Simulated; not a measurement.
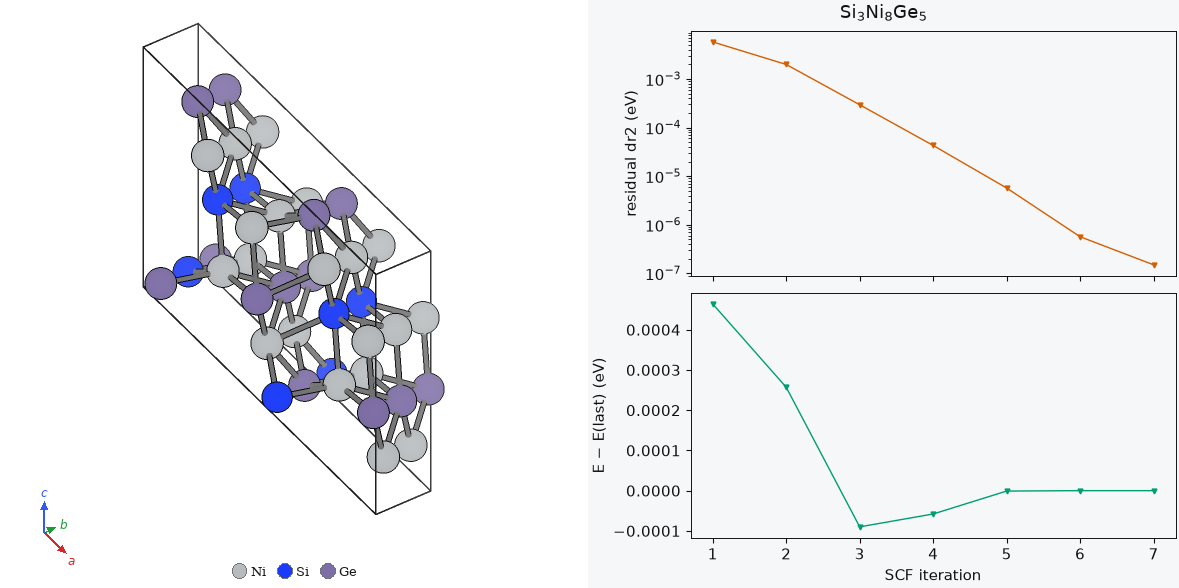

Beside the plot: the structure in its conventional cell.

The plot shows the SCF iterations of a calculation: density residual dr2, Harris–Foulkes energy less its last value. The starting density is a sum of atomic densities corrected by a trained network.

Si3Ni8Ge5 (Cm, 16 atoms in the cell); the program, DFT PBE, scalar-relativistic, plane waves, PAW; cutoff 420 eV, 8×8×8 k-mesh, Gaussian smearing of 0.1 eV, no spin polarisation.

Question: Did the calculation converge?

Answer: It did not finish: the time limit cut it off after 7 iterations. The residual is still falling at the last step (down to 1.5 × 10⁻⁷).

Cost: the PBE cell relaxation behind this was stopped at its time limit after 4.7 min of wall time on 2 threads of Arm Neoverse V1. Shared host; development build.
